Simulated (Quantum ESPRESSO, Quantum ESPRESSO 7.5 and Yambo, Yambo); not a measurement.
# Excitons of PbS (Galena): kernels and approximations

Aim: the absorption spectrum of PbS (Galena) with electron-hole interaction, and what each part of the kernel does.

Main program and level: Quantum ESPRESSO 7.5 and Yambo 5.3.0; PBE and many-body steps on it, plane waves.

The database entry behind the starting cell differs from later determinations by our own check (about 0.1 % short), so it need not match the best structure at ambient conditions.

## (1) The structure

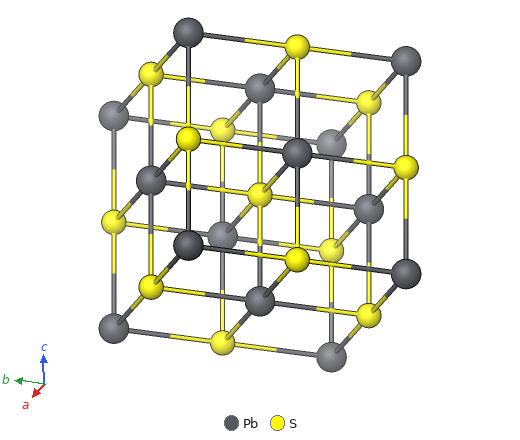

The cell as given, from a free direction (lead dark grey, sulfur yellow). This picture shows the conventional cell, with its axes. Some periodic images of atoms are drawn too.

As a file:

```cif
data_structure
_symmetry_space_group_name_H-M 'Fm-3m'
_symmetry_Int_Tables_number 225
_cell_length_a 5.9315
_cell_length_b 5.9315
_cell_length_c 5.9315
_cell_angle_alpha 90.000
_cell_angle_beta 90.000
_cell_angle_gamma 90.000
_cell_volume 208.69
loop_
_atom_site_label
_atom_site_type_symbol
_atom_site_symmetry_multiplicity
_atom_site_Wyckoff_symbol
_atom_site_fract_x
_atom_site_fract_y
_atom_site_fract_z
_atom_site_occupancy
Pb1 Pb 4 a 0.00000 0.00000 0.00000 1
S1 S 4 b 0.50000 0.00000 0.00000 1
```

The cell and positions come from the Crystallography Open Database and are kept as given unless a step says otherwise. Spin-orbit coupling is left out unless a step names it.

## (2) Empty states on the mesh, 4×4×4 mesh, 231 bands

This step: Quantum ESPRESSO 7.5; DFT, PBE, plane waves, norm-conserving pseudopotentials.

The sums over transitions need many empty states on a uniform mesh; this step solves for them.

pw.in reads:

```
&control
  calculation = 'nscf'
  prefix = 'x'
  outdir = 'o'
  pseudo_dir = 'pseudo'
/
&system
  ibrav = 0
  nat = 2
  ntyp = 2
  ecutwfc = 76.0
  nbnd = 231
  force_symmorphic = .true.
/
&electrons
  conv_thr = 1e-9
  electron_maxstep = 80
  diago_full_acc = .true.
  diago_thr_init = 5e-6
/
ATOMIC_SPECIES
  Pb 207.2 Pb.upf
  S 32.06 S.upf
CELL_PARAMETERS angstrom
  0.0000000000 2.9657500000 2.9657500000
  2.9657500000 -0.0000000000 2.9657500000
  2.9657500000 2.9657500000 0.0000000000
ATOMIC_POSITIONS crystal
  Pb 0.0000000000 0.0000000000 0.0000000000
  S 0.5000000000 0.5000000000 0.5000000000
K_POINTS automatic
  4 4 4 0 0 0
```

Run with:

```sh
$ OMP_NUM_THREADS=1 mpirun -n 4 pw.x -nk 4 -in pw.in > pw.out
```

What it wrote:

```text
Program PWSCF v.7.5 starts

     This program is part of the open-source Quantum ESPRESSO suite
     for quantum simulation of materials; please cite
         "P. Giannozzi et al., J. Phys.:Condens. Matter 21 395502 (2009);
         "P. Giannozzi et al., J. Phys.:Condens. Matter 29 465901 (2017);
         "P. Giannozzi et al., J. Chem. Phys. 152 154105 (2020);
     in publications or presentations arising from this work. More details at

     Atomic positions and unit cell read from directory:
     o/x.save/

     Message from routine setup:
[...]
63.0714  63.0714  63.9241  65.5833  66.5053  66.5053  67.3584  67.9806
     [... 17 further rows ...]
   143.8111 144.0425 144.0425 144.6366 144.6366 146.2082 147.1431 147.1431
   147.1519 147.2444 147.2444 147.5931 147.5931 148.0519 148.1362

          k = 0.3536 0.0000 0.0000 (  3928 PWs)   bands (ev):

     [... further k-points ...]

     highest occupied, lowest unoccupied level (ev):     9.9081   10.2763

     XML data file, pseudopotentials, collected wavefunctions

=------------------------------------------------------------------------------=
   JOB DONE.
=------------------------------------------------------------------------------=
```

Elapsed: 23 s, on 4 MPI ranks of Arm Neoverse V1, shared host; peak memory 0.52 GiB.

This step gave:

* gap: 0.3682 eV
* k of the valence top: 0, 0, -0.5
* k of the conduction bottom: 0, 0, -0.5
* least direct gap: 0.3682 eV
* k points computed: 8
* lowest point of the top converged band, above the valence top: 138.0179 eV

On this mesh the gap is 0.368 eV.

The density comes from a self-consistent run that is not shown.

## (3) Conversion and set-up

This step: Yambo 5.3.0; conversion and set-up on PBE, plane waves, norm-conserving pseudopotentials.

The states are converted to the many-body program's format and the q mesh is built.

Run with:

```sh
$ (cd o/x.save; p2y > p2y.log; mv SAVE ../..); yambo > setup.log
```

What it wrote:

```text
 Yambo, version 5.3.0

 [02] CORE Variables Setup
 =========================

  [02.01] Unit cells
  ==================

  Cell kind             :  FCC
  Atoms in the cell     :  Pb  S
  number of Pb atoms    :  1
  number of S  atoms    :  1

  List of atomic masses
  Mass of Pb    :  207.2000
  Mass of S     :  32.06000

  List of atomic coordinates    : [cc]
  Pb1       :  0.000000  0.000000  0.000000  order 1
  S1       :  5.604455  5.604455  5.604455  order 2

  Alat factors          :  5.604455  5.604455  5.604455 [a.u.]
  Direct lattice volume :  352.0710 [a.u.]
[...]
==========================================

 IBZ Q-points                                      :   8
 BZ  Q-points                                      :   64

 K/Q-points units:
 rlu = crystal or reduced units; cc = cartesian coordinates; iku = interal k-units

 Q [1]          [rlu]:  0.000000  0.000000  0.000000
 Q [2]          [rlu]:  0.43103E-17  0.43103E-17  0.25000
 Q [3]          [rlu]: -0.86205E-17 -0.86205E-17 -0.50000
[...]
Q [7]          [rlu]: -0.16572E-16 -0.50000     -0.50000
 Q [8]          [rlu]:  0.250000 -0.500000 -0.250000

  [03.01] X indexes
  =================

   [03.01.01] Sigma indexes
   ========================

 [06] Game Over & Game summary
```

## (4) Screening and self-energy, 4×4×4 mesh, 231 bands, screening to 210.9 eV

G0W0 replaces the xc potential by the self-energy, built once from these orbitals. Only a window of levels is corrected, while the sums run over the empty bands that the input names.

This step: G0W0 on PBE, plane waves, norm-conserving pseudopotentials.

gw1.in reads:

```
HF_and_locXC
gw0
dyson
ppa
em1d
rim_cut
RandQpts= 1000000
RandGvec= 1 RL
EXXRLvcs= 76 Ry
VXCRLvcs= 304 Ry
Chimod= "HARTREE"
% BndsRnXp
 1 | 231 |
%
NGsBlkXp= 15.5 Ry
% LongDrXp
 1 | 1 | 1 |
%
% GbndRnge
 1 | 231 |
%
DysSolver= "n"
ExtendOut
PPAPntXp= 27.21138 eV
% QPkrange
 3 | 3 | 13 | 16 |
 1 | 1 | 13 | 16 |
%
```

Run with:

```sh
$ OMP_NUM_THREADS=1 mpirun -n 4 yambo -F gw1.in -J gw1 -C gw1 > gw1.log
```

What it wrote:

```text
 Yambo, version 5.3.0

 [02] CORE Variables Setup
 =========================

  [... cell, symmetries and grids as in the set-up ...]

  [02.05] Energies & Occupations
  ==============================

  [X] === General ===
  [X] Electronic Temperature                        :  0.000000  0.000000 [eV K]
  [X] Bosonic    Temperature                        :  0.000000  0.000000 [eV K]
  [X] Finite Temperature mode                       : no
  [X] El. density                                   :  0.53669E+24 [cm-3]
[...]
QP @ state[ 1 ] b range                          :  13  16
   QP @ state[ 2 ] K range                          :  3  3
   QP @ state[ 2 ] b range                          :  13  16
   GF energies kind                                 : Perdew, Burke & Ernzerhof(X)+Perdew, Burke & Ernzerhof(C)
   GF WF`s kind                                     : Perdew, Burke & Ernzerhof(X)+Perdew, Burke & Ernzerhof(C)
   Xs energies kind                                 : Perdew, Burke & Ernzerhof(X)+Perdew, Burke & Ernzerhof(C)
   Xs WF`s kind                                     : Perdew, Burke & Ernzerhof(X)+Perdew, Burke & Ernzerhof(C)

 [11] Game Over & Game summary
```

Numbers from this step:

```
G0W0 gap on the points computed              : 0.6680 eV
starting gap on the mesh                     : 0.3682 eV
k of the valence top                         : 0, 0, -0.5
k of the conduction bottom                   : 0, 0, -0.5
least direct G0W0 gap on the computed points : 0.6680 eV
```

The gap on the mesh goes from 0.37 eV to 0.67 eV, a correction of +0.30 eV.

The gap opens by 0.300 eV; the next steps shift the empty bands rigidly by 0.300 eV.

## (5) Excitons

Light makes an electron and a hole together. The Bethe-Salpeter equation adds their screened attraction and their exchange, in a window of bands around the gap.

This step: Bethe-Salpeter equation on PBE with a scissors shift, plane waves, norm-conserving pseudopotentials.

bse4.in reads:

```
optics
bss
bse
em1s
dipoles
rim_cut
RandQpts= 1000000
RandGvec= 1 RL
Chimod= "HARTREE"
BSKmod= "SEX"
BSEmod= "resonant"
BSSmod= "d"
BSENGexx= 30 Ry
BSENGBlk= 6 Ry
% BSEQptR
 1 | 1 |
%
% BSEBands
 12 | 20 |
%
% BEnRange
 0 | 6 | eV
%
% BDmRange
 0.1 | 0.1 | eV
%
BEnSteps= 121
% BLongDir
 1 | 0 | 0 |
%
% BndsRnXs
 1 | 115 |
%
NGsBlkXs= 6 Ry
% LongDrXs
 1 | 1 | 1 |
%
% KfnQP_E
 0.3 | 1.0 | 1.0 |
%
WRbsWF
```

Run with:

```sh
$ OMP_NUM_THREADS=1 mpirun -n 4 yambo -F bse4.in -J bse4 -C bse4 > bse4.log
```

What it wrote:

```text
 Yambo, version 5.3.0

 [02] CORE Variables Setup
 =========================

  [... cell, symmetries and grids as in the set-up ...]

  [02.05] Energies & Occupations
  ==============================

  [X] === General ===
  [X] Electronic Temperature                        :  0.000000  0.000000 [eV K]
  [X] Bosonic    Temperature                        :  0.000000  0.000000 [eV K]
  [X] Finite Temperature mode                       : no
  [X] El. density                                   :  0.53669E+24 [cm-3]
  [X] Fermi Level                                   :  9.908065 [eV]

  [X] === Gaps and Widths ===
  [X] Conduction Band Min                           :  0.368214 [eV]
  [X] Valence Band Max                              :  0.000000 [eV]
  [X] Filled Bands                                  :  14
  [X] Empty Bands                                   :   15  231
  [X] Direct Gap                                    :  0.368214 [eV]
  [X] Direct Gap localized at k                     :  3
  [X] Indirect Gap                                  :  0.368214 [eV]
  [X] Indirect Gap between kpts                     :  3  3
  [X] Last valence band width                       :  3.438853 [eV]
  [X] 1st conduction band width                     :  4.848504 [eV]

 [03] Transferred momenta grid and indexing
 ==========================================

 [BZ sampling] Q-grid is User defined and/or read from the database

 IBZ Q-points                                      :   8
 BZ  Q-points                                      :   64

 K/Q-points units:
 rlu = crystal or reduced units; cc = cartesian coordinates; iku = interal k-units

 Q [1]          [rlu]:  0.000000  0.000000  0.000000
 Q [2]          [rlu]:  0.43103E-17  0.43103E-17  0.25000
 Q [3]          [rlu]: -0.86205E-17 -0.86205E-17 -0.50000
 Q [4]          [rlu]:  0.82859E-17  0.25000      0.25000
 Q [5]          [rlu]:  0.91933E-17  0.25000      0.50000
 Q [6]          [rlu]: -0.86205E-17  0.25000     -0.25000
 Q [7]          [rlu]: -0.16572E-16 -0.50000     -0.50000
 Q [8]          [rlu]:  0.250000 -0.500000 -0.250000

  [03.01] X + BSE indexes
  =======================

   [03.01.01] Sigma indexes
   ========================

 [04] Coloumb potential Random Integration (RIM)
 ===============================================

  [04.01] RIM initialization
  ==========================

  * Diagonal components only detected *

  8 x (sBL volume)        :  0.088068 [a.u.]
  sBZ random points       :  1000000
  Points outside the sBZ  :   7999624
  RL volume               :  0.704546 [a.u.]
  Integrated volume       :  0.704579 [a.u.]

  [04.02] RIM integrals
  =====================

  Gamma point sphere radius             :  0.080703 [a.u.]
  Points outside the sphere             :   799635
  [Int_sBZ(q=0) 1/q^2]*(Vol_sBZ)^(-1/3) =:  7.763403
                                 should be <:  7.795600

  Summary of Coulomb integrals for non-metallic bands |Q|[au] RIM/Bare

  Q [1] 0.100000E-4 0.995870 * Q [2] 0.242726 1.064399
  Q [4] 0.280276 1.062895 * Q [6] 0.396371 1.025542
  Q [5] 0.464786 1.018794 * Q [3] 0.485453 1.016436
  Q [7] 0.560553 1.013461 * Q [8] 0.626717 1.010414

 [WARNING] [Xs] User bands 1-115 break level degeneracy

 [WARNING] [BS] User bands 12-20 break level degeneracy

 [05] External/Internal QP corrections
 =====================================

 [QP_apply] Action to be applied: USER defined scissor

  [05.01]  QP corrections report
  ==============================

  [K+QP] === General ===
  [K+QP] Electronic Temperature                     :  0.000000  0.000000 [eV K]
  [K+QP] Bosonic    Temperature                     :  0.000000  0.000000 [eV K]
  [K+QP] Finite Temperature mode                    : no
  [K+QP] El. density                                :  0.53669E+24 [cm-3]
  [K+QP] Fermi Level                                :  0.000000 [eV]

  [K+QP] === Gaps and Widths ===
  [K+QP] Conduction Band Min                        :  0.668214 [eV]
  [K+QP] Valence Band Max                           :  0.000000 [eV]
  [K+QP] Filled Bands                               :  14
  [K+QP] Empty Bands                                :   15  231
  [K+QP] Direct Gap                                 :  0.668214 [eV]
  [K+QP] Direct Gap localized at k                  :  3
  [K+QP] Indirect Gap                               :  0.668214 [eV]
  [K+QP] Indirect Gap between kpts                  :  3  3
  [K+QP] Last valence band width                    :  3.438853 [eV]
  [K+QP] 1st conduction band width                  :  4.848504 [eV]

  [coarse-grid] Minimum Bare Gap        [ev]:  0.368214
  [coarse-grid] Minimum Gap Correction  [ev]:  0.300000

  Eqp @ K [1]
  -139.7170  -81.4072  -81.4072  -81.4072  -16.8281  -16.8281  -16.8281  -16.8121
  -16.81207 -13.59532  -6.03815  -2.17100  -2.17100  -2.17100   5.51672   5.51672
   5.516717  7.009459  7.009459  7.009459  8.972974  9.361527  9.361527  9.598259
   20.31768  20.31768  20.31768  21.52719  21.52719  21.52719  22.71808  22.71808
  Eqp @ K [2]
  -139.7172  -81.4072  -81.4072  -81.4072  -16.8315  -16.8315  -16.8261  -16.8013
  -16.80127 -13.09298  -7.46102  -2.01099  -2.01099  -1.16952   2.65891   3.51864
[...]
Eqp @ K [3]
[...]
Eqp @ K [4]
[...]
Eqp @ K [5]
[...]
[... 2 further k-points ...]
  Eqp @ K [8]
[...]
-16.76737 -11.88556  -7.94537  -4.42247  -4.42247  -1.02704   2.49273   4.96429
    4.96429   8.45533   8.45533  12.21163  12.38866  13.05602  14.75172  14.75172
   15.93739  17.97506  17.97506  18.09834  18.15809  20.84175  21.70091  22.71178

 [06] Dipoles
 ============

  [06.01] Setup: observables and procedures
  =========================================

  [WARNING] [r,Vnl^pseudo] included in position and velocity dipoles.

  [WARNING] In case H contains other non local terms, these are neglected

 [07] Static Dielectric Matrix
 =============================

 [WR./bse4//ndb.em1s]------------------------------------------------------------
  Brillouin Zone Q/K grids (IBZ/BZ)                :    8   64    8   64
  RL vectors                                       :   4909 [WF]
  Coulomb cutoff potential                         : none
  Electronic Temperature                           :  0.000000 [K]
  Bosonic    Temperature                           :  0.000000 [K]
  Static diel. fun.  energies                      : Perdew, Burke & Ernzerhof(X)+Perdew, Burke & Ernzerhof(C)
  wavefunctions                                    : Perdew, Burke & Ernzerhof(X)+Perdew, Burke & Ernzerhof(C)
  Global Gauge                                     : length
  X matrix size                                    :  113
  X band range                                     :    1  115
  X e/h energy range                               : -1.000000 -1.000000 [eV]
  X Time ordering                                  : T
  X Hxc Kernel                                     : HARTREE
  X Drude frequency                                :  0.000000  0.000000
  X poles                                          :  100.0000 [o/o]
  RL vectors in the sum                            :   4909
  [r,Vnl] included                                 : yes
  Field direction                                  :  0.577350E-5  0.577350E-5  0.577350E-5
  BZ energy Double Grid                            : no
  BZ energy DbGd points                            : 0
  BZ Q point size factor                           : -1.000000
  X Optical Averaged directions                    : none

 [08] Bethe Salpeter Equation driver
 ===================================

  [08.01] Bethe Salpeter Equation @q1
  ===================================

   [08.01.01] Transition pre-analysis @q1
   ======================================

   [08.01.02] Transition Groups build-up @q1
   =========================================

   [BSK] Transition groups (total):  16
   [BSK] Size (resonant):  1152
   [BSK]         (total):  1152
   [BSK] N. of matrices :  1

   [08.01.03] Loading Dipoles @q1
   ==============================

   [08.01.04] Independent Particles properties @q1
   ===============================================

   ==========================================================

   [BSE] Exchange components :   965
   [BSE] Correlation components :   113   411

    [08.01.05.01] Screened interaction header I/O
    =============================================

    [08.01.05.02] Main kernel loop
    ==============================

    [08.01.05.03] Wave-Function Phases
    ==================================

    [BSE] WF phases found       :  46.87500 [o/o]

   [08.01.06] BSE solver(s) @q1
   ============================

   [08.01.07] Diago Solver @q1
   ===========================

 [11] Game Over & Game summary
```

Numbers from this step:

| Quantity | Value |
| --- | --- |
| transitions in the window | 1152 |
| direct gap of the transition levels | 0.6682 eV |
| lowest state | 0.6540 eV |
| first strong exciton (over a fiftieth of the strongest listed) | 0.6616 eV |
| binding of the lowest state below the direct gap | 0.01420 eV |
| Coulomb term of one mesh cell | 0.04665 eV |

The binding is 0.30 times the screened Coulomb term of one mesh cell (0.05 eV), so it is not shown settled.

The lowest state lies at 0.654 eV, 0.014 eV under the direct gap.

Lines within 3 meV are set at the lowest of them, and the highest group, which the list may cut short, is left out; lines within 3 meV are set at the lowest of them, and the highest group, which the list may cut short, is left out. Lines of the exciton spectrum (strongest = 100):

```tsv
position (eV)	lines merged	strength, relative
0.654	1	0.0
0.662	3	100
2.220	3	59
2.234	3	0.0
2.249	2	0.0
2.401	3	36
2.419	3	0.0
```

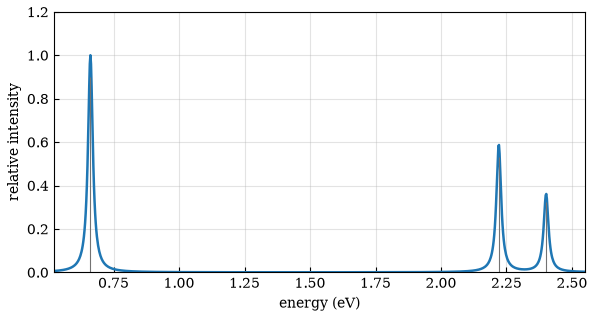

The exciton spectrum, broadened with Lorentzians of width 0.022 eV; bars mark the lines.

The ε₂ has structure finer than the step of the table below, so its rows give means over 0.5 eV, whole bins alone (the curve runs from 0 to 6 eV). Peaks (eV: height): BSE 0.65: 109, 2.25: 73.6, 3.45: 68.7; no electron-hole interaction 0.65: 99.9, 2.25: 57.1, 3.55: 69.6.

Field along x; broadening 0.1 eV; transition window only. Limits: finite bands, cutoff and mesh; mesh may overstate the screening; no spin-orbit coupling; coarse k mesh; exciton not shown settled in the k mesh. ε₂ against photon energy; means over each step:

```tsv
photon energy (eV)	BSE	no electron-hole interaction
0.5	45.3	41.7
1.0	16.0	15.6
1.5	3.93	3.29
2.0	26.1	15.9
2.5	38.1	37.0
3.0	8.24	6.70
3.5	36.1	38.7
4.0	8.94	14.5
4.5	8.51	13.0
5.0	2.09	3.89
5.5	3.79	5.12
```

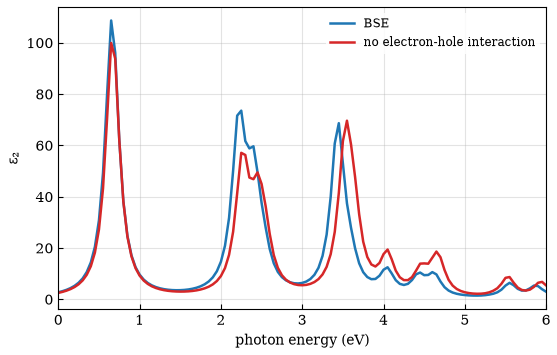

ε₂, plotted against photon energy.

The program warns that the window of bands cuts a degenerate level, which breaks the symmetry of states and spectrum.

(Part 1 of 3 ends here.)

[Paths, hosts, dates, memory and timing lines, banners, echoed tables and standing remarks are left out of the program output.]

[Logs are printed without paths, hosts, clocks, repeated set-up lines and the standing remarks that a program may print on its own settings, such as how far it seeks lower states.]

[Runs of the session that timed out or met a known fault of the program may be left out.]

[Hosts, paths, dates, database ids (printed as entryN), source tags and the programs' standing remarks are cut or masked in the printed files.]
